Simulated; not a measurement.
# Preparing GaN (F-43m) as a host crystal

Aim: the runs on the perfect crystal GaN (F-43m) that a defect calculation needs first.

Program: an electronic-structure code. Level of theory: plane-wave PAW DFT, r2SCAN; relaxation of the host's cell and atoms; PAW set soft_1, in the first sound run; inputs show where later runs differ. Results are calculated unless marked as measured.

## (1) The starting structure

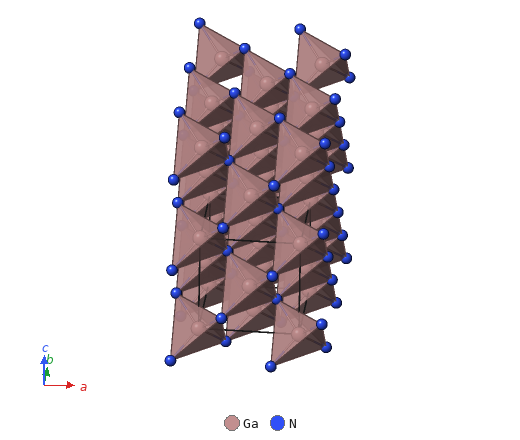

The starting structure, seen slightly off an axis (gallium pink, nitrogen blue). 1×2×2 cells are drawn. This picture shows the conventional cell, with its axes. Some periodic images of atoms are drawn too.

## (2) Host cell relaxation

Cell and atoms are relaxed together, until forces and stress fall under their thresholds.

Input file cell/input.yaml:

```yaml
crystal:
  lattice:
    - [0.0, 2.25, 2.25]
    - [2.25, 0.0, 2.25]
    - [2.25, 2.25, 0.0]
  atoms:
    - { symbol: Ga, position: [0.0, 0.0, 0.0] }
    - { symbol: "N", position: [0.25, 0.25, 0.25] }
basis:
  ecutwfc: 500
  xc_grid: 2
hamiltonian:
  xc: r2scan
  pseudopotentials: { kind: paw, paw: { folder: soft_1 } }
kpoints:
  mp_grid: { grid: [11, 11, 11] }
scf:
  occupations: { method: fixed }
  max_iter: 100
relax:
  f_tol: 0.005
  max_steps: 60
  cell: {}
output:
  forces: true
  stress: true
checkpoint:
  write: "../cell.run"
  compress: false
  write_wavefunctions: false
  write_every: 100000
```

Run with:

```sh
dft run input.yaml --threads 32 --pin off --max-ram 84787MiB --backend cuda --events-out ev --progress --plain --runs-dir out --max-vram 78GiB
```

Numbers of over 12 decimals in the logs are rounded to 6 here.

The log of the run:

```text
[... repeated set-up lines and file paths are left out, and long positions are rounded to six places ...]
Engine: dft, aarch64-unknown-linux-gnu
Pseudopotentials: kind: paw
Pseudopotential: Ga, paw, valence charge 13, recommended cutoff 500 eV (meta_gga), soft_1/Ga.paw
Pseudopotential: N, paw, valence charge 5, recommended cutoff 500 eV (meta_gga), soft_1/N.paw
Functional definition: r2SCAN
  parameter k0 = 0.174
  parameter k1 = 0.065
  parameter a1 = 4.9479
  exchange = r2scan_x(k0 = k0, k1 = k1, a1 = a1)
  correlation = r2scan_c
[...]
Crystal: 2 atoms, lattice volume = 22.781 Å³
Basis set: ecut = 500 eV, 561 PW (Γ), exchange–correlation on 48×48×48 points (8 copies of the dense FFT grid, shifted against one another)
Bands: 13, of which v1, the nominal top of the filled ones, is band 9 counted from 1 (8 counted from 0)
Symmetry: 24 space group operations
Space group: F-43m (ITA 216), of the structure as read, at distance tolerance 2.8e-5 Å
k-points: 56 of 1331 (time reversal used)
Non-local potential: Ga, projectors of the file, l = 0: 2, l = 1: 2, l = 2: 3, l = 3: 1
Non-local potential: N, projectors of the file, l = 0: 2, l = 1: 2, l = 2: 1
PAW form: soft (Blöchl's): semilocal exchange-correlation on the pseudo side does not see the compensation charge
PAW frozen core: Ga, regenerated for the run's functional (the file was generated under x = pbe(κ = 0.804, μ = 0.219515), c = pbe(β = 0.066725))
PAW frozen core: N, regenerated for the run's functional (the file was generated under x = pbe(κ = 0.804, μ = 0.219515), c = pbe(β = 0.066725))
PAW one-centre angular grid: Ga, 590 points (default); XC on 160 Gauss nodes
PAW one-centre angular grid: N, 302 points (default); XC on 160 Gauss nodes
Initial density: superposition of atomic densities (chi_scale 0.1, normalization cell, long waves kept (reshape's long-wave potential 0.00 eV rms))
Initial wavefunctions: pseudopotential atomic-orbital guess
[...]
Functional: x = r2scan, c = r2scan; τ floored in thin density (d = 2e-4 eV/Å³)
SCF iter   1: F=—  HF=-4176.850838 eV  |Δ(HF+E_count)|=         —  Δρ=1.16e-1  dr2=2.45e0  dr2_τ=2.85e-1  Hψ=3283
preconditioner: auto → none  [insulator: Δε(μ)=2.736 eV  Ē_g=20.232 eV  n_scr=8 (ndim 8)  ℏωp=33.0 eV  f_vac=0.000  ε∞_Penn≈3.7]
SCF iter   2: F=—  HF=-4176.406544 eV  |Δ(HF+E_count)|=   4.44e-1  Δρ=5.47e-2  dr2=3.29e-1  dr2_τ=9.39e-2  Hψ=1903
[...]
SCF iter   8: F=-4176.376178 eV  HF=-4176.376178 eV  |Δ(HF+E_count)|=   2.96e-8  Δρ=2.91e-6  dr2=1.42e-9  dr2_τ=2.10e-11  Hψ=2371
SCF 1 converged in 8 iterations: F = -4176.376178 eV  dr2 = 1.42e-9
  greatest PAW one-centre occupation: 0.994 electrons in one spin orbital (limit 2), on the Ga atom at site 0 (counted from 0), in its partial waves of l = 2
relax step   1: F+E_penalty+E_count = -4176.37617796 eV  Δ(F+E_penalty+E_count) = +0.000e0 eV  max|allowed force component| = 1.503e-17 eV/Å  Δτ_max = 0.0000 Å  P = -0.240 GPa  Ω = 22.781 Å³  (8 SCF iters, dr2 threshold 1.00e-7 eV, accepted)
[... the SCF cycles and remarks between the steps are left out from here to the last step ...]
relax step   2: F+E_penalty+E_count = -4176.37620703 eV  Δ(F+E_penalty+E_count) = -2.906e-5 eV  max|allowed force component| = 2.718e-17 eV/Å  Δτ_max = 0.0000 Å  P = -0.091 GPa  Ω = 22.764 Å³  energy of the carried Pulay correction = +1.138e-5 eV  (2 SCF iters, dr2 threshold 1.44e-7 eV, accepted)
relax step   3: F+E_penalty+E_count = -4176.37621717 eV  Δ(F+E_penalty+E_count) = -1.014e-5 eV  max|allowed force component| = 3.527e-17 eV/Å  Δτ_max = 0.0000 Å  P = -0.004 GPa  Ω = 22.754 Å³  energy of the carried Pulay correction = +1.833e-5 eV  (3 SCF iters, dr2 threshold 2.07e-8 eV, accepted)
[...]
iter 1 solved again at ethr=1.13e-8 eV; its pass at ethr=3.10e-3 eV (dr2=2.03e-6 eV) is discarded
SCF iter   1: F=—  HF=-4176.376189 eV  |Δ(HF+E_count)|=         —  Δρ=1.07e-5  dr2=1.35e-8  dr2_τ=3.57e-9  Hψ=5459
[...]
SCF iter   2: F=—  HF=-4176.376189 eV  |Δ(HF+E_count)|=   8.30e-9  Δρ=6.33e-6  dr2=3.30e-9  dr2_τ=3.81e-10  Hψ=1232
SCF iter   3: F=—  HF=-4176.376189 eV  |Δ(HF+E_count)|=   3.88e-9  Δρ=1.80e-6  dr2=8.24e-10  dr2_τ=1.18e-10  Hψ=1236
SCF iter   4: F=-4176.376189 eV  HF=-4176.376189 eV  |Δ(HF+E_count)|=  2.18e-10  Δρ=2.21e-7  dr2=1.02e-11  dr2_τ=1.31e-12  Hψ=4271
SCF 4 converged in 4 iterations: F = -4176.376189 eV  dr2 = 1.02e-11
relax step   4: F+E_penalty+E_count = -4176.37618948 eV  Δ(F+E_penalty+E_count) = +2.769e-5 eV  max|allowed force component| = 1.850e-17 eV/Å  Δτ_max = 0.0000 Å  P = -0.004 GPa  Ω = 22.754 Å³  stress off target by 4.20e-3 GPa  SCF on the basis re-selected at this cell (its energy is not comparable with the rows above)  (4 SCF iters)
basis re-selected at this cell: Δ(F+E_penalty+E_count) = +2.769e-5 eV, ΔP = -0.000 GPa vs the last step (what re-selecting the basis moved, of the pressure what is left beyond the Pulay correction that the steps carried, after the strain that the cell walked [...]
SCF converged after 4 iterations
Free energy (F): -4176.376189 eV
Harris-Foulkes:  -4176.376189 eV  (|F-HF|=9.09e-12)
Internal energy: -4176.376189 eV  (E = F + TS)
E sigma→0 (E₀):  -4176.376189 eV
Fermi energy:    9.449697 eV
--- Per-component energies (eV) ---
  E_band       = -15.183438
  E_kinetic    = 240.485313
  E_local      = -1412.518153  (includes V_loc(G=0)·N_el)
  E_nonlocal   = -53.044822
  E_hartree    = 897.212119
  E_xc         = -115.858196
  E_vxc        = -140.032313  (∫ρ·V_xc dr)
  E_paw        = -2141.426737  (= ΣΔE_a)
  E_vpaw       = -452.136538  (= ΣTr[D̂ρ^β])
  E_aug_tail   = 0.000016  (compensation charges beyond the density's cutoff)
  E_vtau       = 7.638777  (kinetic-family band-sum trace: ∫τ·v_τ [+ j·A + Jᵃ·Aᵃ] dr)
  E_ewald      = -1590.543099
  E_core_change = -0.682630  (= ΣΔE_core)
  E_smearing   = -0.000000  (= −TS)
  E_closure    = -0.000000  (closes the sum)
  Σ components = -4176.376189   (vs F -4176.376189, Δ=0.00e0)
--- Forces (eV/Å), atoms counted from 1 ---
  atom   1  Ga    -0.00000000     0.00000000     0.00000000
  atom   2  N     -0.00000000     0.00000000     0.00000000
  max |Σ_I F_I| component: 1.48e-16 eV/Å
--- Stress (GPa, compression-positive) ---
       -0.004197      -0.000000       0.000000
        0.000000      -0.004197       0.000000
        0.000000       0.000000      -0.004197
  P = ⅓ Tr σ = -0.0042 GPa (-0.042 kbar)
--- Band table (eV; the first three rows and the last of 56) ---
  k-point 0: bands = ["-7.3322", "-4.4326", "-4.4326", "-4.4326", [... 5 left out ...] "11.6181", "20.5163", "20.5163", "20.5163"]
  k-point 1: bands = ["-7.2401", "-4.4206", "-4.4206", "-4.3993", [... 5 left out ...] "12.3576", "20.0885", "20.6613", "20.6613"]
  [... further k-points left out ...]
--- Relaxed structure (3 steps of the walk, 3 accepted, 1 SCFs on fresh bases) ---
  F+E_penalty+E_count = -4176.37618948 eV   max|allowed force component| = 1.850e-17 eV/Å   (the final SCF, on the basis selected at the relaxed cell)
  cell:  # Å, volume = 22.7538 Å³
    - [0, 2.249097, 2.249097]
    - [2.249097, 0, 2.249097]
    - [2.249097, 2.249097, 0]
  atoms:
    - { symbol: Ga, position: [0, 0, 0] }
    - { symbol: N, position: [0.25, 0.25, 0.25] }
```

It took 2 s on 1 × NVIDIA GB200 with 32 threads of Arm Neoverse V2, shared host; peak memory 1 GiB.

Little changed from the start: no atom moved by 0.005 Å and no cell edge by 0.1 %.

Numbers from this step:

```yaml
pressure: -0.004197 GPa
```

## (3) Dielectric tensors of the host

The response to a uniform electric field gives the electronic dielectric tensor.

This step: plane-wave PAW DFPT, PBEsol; dielectric tensors, Born charges and zone-centre modes of the host; PAW set soft_1.

Input file eps/input.yaml:

```yaml
crystal:
  lattice:
    - [0.0, 2.2490969496, 2.2490969496]
    - [2.2490969496, 0.0, 2.2490969496]
    - [2.2490969496, 2.2490969496, 0.0]
  atoms:
    - { symbol: Ga, position: [0.0, 0.0, 0.0] }
    - { symbol: "N", position: [0.25, 0.25, 0.25] }
basis:
  ecutwfc: 420
hamiltonian:
  xc: pbesol
  pseudopotentials: { kind: paw, paw: { folder: soft_1 }, xc_functional: pbe }
kpoints:
  mp_grid: { grid: [9, 9, 9] }
scf:
  occupations: { method: fixed }
  max_iter: 100
phonons:
  method: dfpt
  dielectric: true
  rigid_motions: translations
```

The log of the run:

```text
[...]
device memory: the entry about to start is reckoned to put 1.5 GiB on a device that reports 182.5 GiB free (of which the cap on the GPU budget leaves the run 78.0 GiB)
GPU FFT provider: cuFFT
GPU libraries: cuBLAS 13.8.1, cuFFT 12.4.0, cuSOLVER 12.3.2
GPU matrix products: emulated (plane waves: as basis.precision tells), large ones in fixed point in workspaces of 1.00 GiB
Crystal: 2 atoms, lattice volume = 22.754 Å³
Basis set: ecut = 420 eV, 459 PW (Γ), exchange–correlation on 48×48×48 points (8 copies of the dense FFT grid, shifted against one another)
Bands: 13, of which v1, the nominal top of the filled ones, is band 9 counted from 1 (8 counted from 0)
Symmetry: 24 space group operations
k-points: 125 of 729 (irreducible under 4 space group operations, time reversal used)
[...]
GPU buffer pool allocated for 13824 grid points (all kernels)
GPU transforms: local potential and band sums: pruned to the plane-wave sphere, on 24×24×24
[...]
SCF iter   1: F=—  HF=-4123.408776 eV  |Δ(HF+E_count)|=         —  Δρ=1.04e-1  dr2=2.08e0  Hψ=7531
[...]
SCF iter   8: F=-4122.838173 eV  HF=-4122.838173 eV  |Δ(HF+E_count)|=   3.59e-9  Δρ=5.95e-7  dr2=5.68e-11  Hψ=10511
SCF 1 converged in 8 iterations: F = -4122.838173 eV  dr2 = 5.68e-11
[...]
the response reads at least the filled bands of the reference SCF and the lowest empty band at each k-point, and that SCF's band table does not vouch for those bands. The notice of the band table in this run's record says why
NSCF: frozen V_eff on 1 k-points
[...]
DFPT response loops at Γ: preconditioner auto → none (the input reference at scf.mixing.eps_inf says where Resta's filter doesn't serve); β = 0.50; Broyden in place of MSR1
── the response to a field inside a basis, on 10×10×10 k-points: an SCF that follows is theirs, and a resumed run solves both again ──
Bands: 10, of which v1, the nominal top of the filled ones, is band 9 counted from 1 (8 counted from 0)
k-points: 110 of 1000 (irreducible under 6 space group operations, time reversal used)
[...]
Eigensolver: Dense (110 Hₖ)
SCF iter   1: F=—  HF=-4122.839460 eV  |Δ(HF+E_count)|=         —  Δρ=3.97e-4  dr2=8.67e-6
[...]
SCF iter   4: F=-4122.839461 eV  HF=-4122.839461 eV  |Δ(HF+E_count)|=   9.26e-7  Δρ=1.64e-5  dr2=4.27e-8
SCF 1 converged in 4 iterations: F = -4122.839461 eV  dr2 = 4.27e-8
[...]
WARN: field response: ε∞ stands inside a basis, on 10×10×10 points; [...]
SCF converged after 8 iterations
Free energy (F): -4122.838173 eV
[...]
Internal energy: -4122.838173 eV  (E = F + TS)
E sigma→0 (E₀):  -4122.838173 eV
Fermi energy:    9.587062 eV
[...]
--- Band table (eV; the first three rows and the last of 125) ---
[...]
[... further k-points left out ...]
--- Phonons (Γ-DFPT): 2 representative perturbations + reference, on 125 of 729 k-points (Σ response iterations 11) ---
  k mesh reduced under 4 symmetry operations, with k and −k counted as one. Each operation leaves every solved perturbation unchanged. A smaller set is not considered because the run solves the response to a homogeneous field
  ASR residual: 2.547e-4 → 0.000e0 eV/Å²; symmetrization residual: 4.157e-8 eV/Å²
  ASR residual per site (eV/Å²): 2.55e-4 1.61e-4
  Γ frequencies (cm⁻¹): 0.00 0.00 0.00 536.12 536.12 536.12
  ε∞ (high-frequency dielectric tensor):
        6.002980     0.000000    -0.000000
        0.000000     6.002980     0.000000
       -0.000000     0.000000     6.002980
  ε⁰ (static dielectric tensor: ions relaxed, cell fixed):
       10.559927    -0.000000     0.000000
       -0.000000    10.559927     0.000000
        0.000000     0.000000    10.559927
  ε⁰ − ε∞ (ionic part):
        4.556946    -0.000000     0.000000
       -0.000000     4.556946     0.000000
        0.000000     0.000000     4.556946
  softest optical mode at Γ: 536.12 cm⁻¹; the repairs (sum rule, projections) moved no ω² at Γ by more than (1.77 cm⁻¹)²
  Born effective charges Z* (e; rows j = field, columns β = displacement):
    site 0:
         2.65786   -0.00000    0.00000
        -0.00000    2.65786    0.00000
         0.00000    0.00000    2.65786
    site 1:
        -2.65786    0.00000   -0.00000
         0.00000   -2.65786   -0.00000
        -0.00000   -0.00000   -2.65786
  Z* charge neutrality: 3.398e-5 e pre-enforcement
  solved inside a basis spanned on kpoints, on 10×10×10 k-points, its susceptibility summed on 14×14×14: ε∞ is read to err by 1.8e-2, Z* by 1.4e-2 e (field_mesh: kpoints solves on kpoints); Z* is corrected for what the basis lacks
  optical modes at Γ without the LO–TO term, one row a degenerate level:
      ω (cm⁻¹)  modes    IR ((D/Å)²/amu)
        536.12      3            41.9187
  optical modes at Γ + LO–TO along q̂ = [1.0000, 0.0000, 0.0000]:
      ω (cm⁻¹)  modes    IR ((D/Å)²/amu)
        536.12      2            27.9458
        711.06      1            13.9729
  optical modes at Γ + LO–TO along q̂ = [0.0000, 1.0000, 0.0000]:
      ω (cm⁻¹)  modes    IR ((D/Å)²/amu)
        536.12      2            27.9458
        711.06      1            13.9729
  optical modes at Γ + LO–TO along q̂ = [0.0000, 0.0000, 1.0000]:
      ω (cm⁻¹)  modes    IR ((D/Å)²/amu)
        536.12      2            27.9458
        711.06      1            13.9729
```

The job ended after 5.3 s (1 × NVIDIA GB200 with 32 threads; peak memory 1.5 GiB; 56 s of CPU time).

Electronic dielectric tensor:

```
6.00 0.00 0.00
0.00 6.00 0.00
0.00 0.00 6.00
```

Static dielectric tensor:

```
10.56  0.00  0.00
 0.00 10.56  0.00
 0.00  0.00 10.56
```

The electronic dielectric tensor is isotropic, 6.00. The static dielectric tensor is isotropic, 10.56.

## (4) Host on a dense mesh

This step: plane-wave PAW DFT, r2SCAN; single point of the defect-free host, a test of the k-point sampling; PAW set soft_1.

Input file dense/input.yaml:

```yaml
crystal:
  lattice:
    - [0.0, 2.2490969496, 2.2490969496]
    - [2.2490969496, 0.0, 2.2490969496]
    - [2.2490969496, 2.2490969496, 0.0]
  atoms:
    - { symbol: Ga, position: [0.0, 0.0, 0.0] }
    - { symbol: "N", position: [0.25, 0.25, 0.25] }
basis:
  ecutwfc: 500
  xc_grid: 2
hamiltonian:
  xc: r2scan
  pseudopotentials: { kind: paw, paw: { folder: soft_1 } }
kpoints:
  mp_grid: { grid: [11, 11, 11] }
scf:
  occupations: { method: fermi_dirac, width: 0.01 }
  max_iter: 100
  lower_state_search: "off"
checkpoint:
  write: "../dense.run"
  compress: false
  write_wavefunctions: false
  write_every: 100000
```

The log of the run:

```text
[...]
GPU FFT provider: cuFFT
GPU libraries: cuBLAS 13.8.1, cuFFT 12.4.0, cuSOLVER 12.3.2
[...]
Crystal: 2 atoms, lattice volume = 22.754 Å³
Basis set: ecut = 500 eV, 561 PW (Γ), exchange–correlation on 48×48×48 points (8 copies of the dense FFT grid, shifted against one another)
Bands: 13, of which v1, the nominal top of the filled ones, is band 9 counted from 1 (8 counted from 0)
Symmetry: 24 space group operations
[...]
k-points: 56 of 1331 (time reversal used)
[...]
GPU buffer pool allocated for 13824 grid points (all kernels)
[...]
SCF iter   1: F=-4175.490174 eV  HF=-4176.851803 eV  |Δ(HF+E_count)|=         —  Δρ=1.16e-1  dr2=2.46e0  dr2_τ=2.86e-1  Hψ=3915
[...]
SCF iter   8: F=-4176.376189 eV  HF=-4176.376189 eV  |Δ(HF+E_count)|=   3.16e-8  Δρ=2.79e-6  dr2=1.26e-9  dr2_τ=1.79e-11  Hψ=1502
SCF 1 converged in 8 iterations: F = -4176.376189 eV  dr2 = 1.26e-9
[...]
SCF converged after 8 iterations
Free energy (F): -4176.376189 eV
[...]
Internal energy: -4176.376189 eV  (E = F + TS)
E sigma→0 (E₀):  -4176.376189 eV
Fermi energy:    10.539345 eV
[...]
```

The job ended after 0.97 s (1 × NVIDIA GB200 with 32 threads; peak memory 1 GiB; 2 s of CPU time).

[end of part 1 of 2]

[Logs are printed without paths, hosts, clocks, repeated set-up lines and the standing remarks that a program may print on its own settings, such as how far it seeks lower states.]

[Hosts, paths, dates, database ids (printed as entryN), source tags and the programs' standing remarks are cut or masked in the printed files.]

[Runs of the host that timed out are not shown.]

[For some hosts the program warned that the k-mesh of the response run may be too coarse for force constants and the static dielectric constant; such warnings are not always shown.]
